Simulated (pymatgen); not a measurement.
# Ba₂CuP₂O₈: X-ray powder diffraction

Ba₂CuP₂O₈, monoclinic, space group C2/m (No. 12), with a = 12.235 Å, b = 5.143 Å, c = 6.916 Å and β = 105.7° (computed by DFT). The X-ray powder pattern was calculated from the crystal structure from 0° to 20° for Mo Kα radiation (0.7107 Å) (kinematic theory, neutral, spherical atoms, the atoms at rest). Lines under 1 % of the strongest are left out.

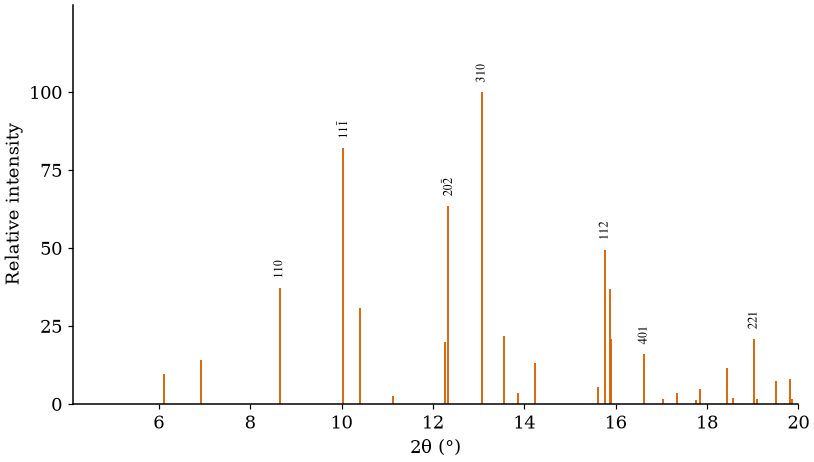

The highest line, (310), stands at 2θ = 13.08° (d = 3.121 Å). The next strongest, (111̄) at 10.04°, reaches 82 % of it. Towards low angles the pattern ends with (001) at 6.12°, from planes 6.658 Å apart. (112) and (020) lie only 0.11° apart near 15.8°, so a laboratory diffractometer would show them as one peak.

The nine strongest lines:

| 2θ (°) | d (Å) | hkl | planes | relative intensity |
| --- | --- | --- | --- | --- |
| 8.65 | 4.714 | 110 | 4 | 37 |
| 10.04 | 4.060 | 111̄ | 4 | 82 |
| 10.41 | 3.916 | 201 | 2 | 31 |
| 12.34 | 3.307 | 202̄ | 2 | 63 |
| 13.08 | 3.121 | 310 | 4 | 100 |
| 13.55 | 3.011 | 401̄ | 2 | 22 |
| 15.77 | 2.590 | 112 | 4 | 49 |
| 15.88 | 2.572 | 020 | 2 | 37 |
| 15.90 | 2.569 | 312̄ | 4 | 21 |

Cost of the run (pymatgen, X-ray powder pattern, Ba2CuP2O8): 1.6 s of wall time on 1 thread of Arm Neoverse V1, shared host.
